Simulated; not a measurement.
# Bands of NaNO₃ along high-symmetry lines

NaNO₃, trigonal, space group R32 (No. 155), a = 5.007 Å and c = 8.581 Å. The bands below were calculated with the PBEsol functional (a plane-wave cutoff of 420 eV and 6 × 6 × 6 k-points). Dots are the computed points. Zero is the top of the valence band.

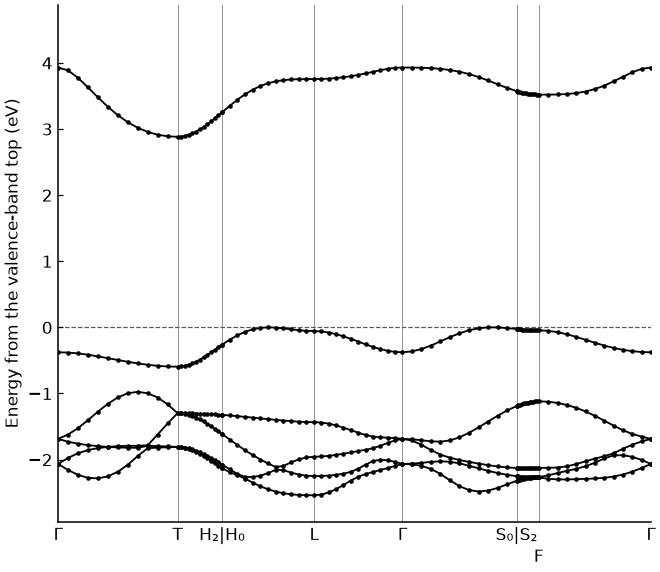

Along this path the valence-band top lies between H₀ and L (about 50 % of the way from H₀) and the conduction-band bottom at T. That makes an indirect gap of 2.88 eV. Vertical transitions start at 3.48 eV, at T. The uppermost valence band stands alone and spans 0.6 eV. A gap of 0.4 eV parts them from the next set. PBEsol as a rule gives too small a gap, so the measured one is probably larger. The run says nothing on whether this crystal structure is the stable one.

| point | highest filled (eV) | lowest empty (eV) | difference (eV) |
| --- | --- | --- | --- |
| Γ | −0.38 | 3.93 | 4.31 |
| T | −0.59 | 2.88 | 3.48 |
| H₂ | −0.26 | 3.25 | 3.51 |
| H₀ | −0.26 | 3.25 | 3.51 |
| L | −0.06 | 3.76 | 3.81 |
| S₀ | −0.02 | 3.57 | 3.60 |
| S₂ | −0.02 | 3.57 | 3.60 |
| F | −0.04 | 3.52 | 3.56 |

The run (SCF, bands and DOS, PBEsol, NaNO3, 5 atoms, k-mesh 6×6×6, cutoff 420 eV, dense mesh 12×12×12) took 19 s on 2 threads of Arm Neoverse V2, shared host.
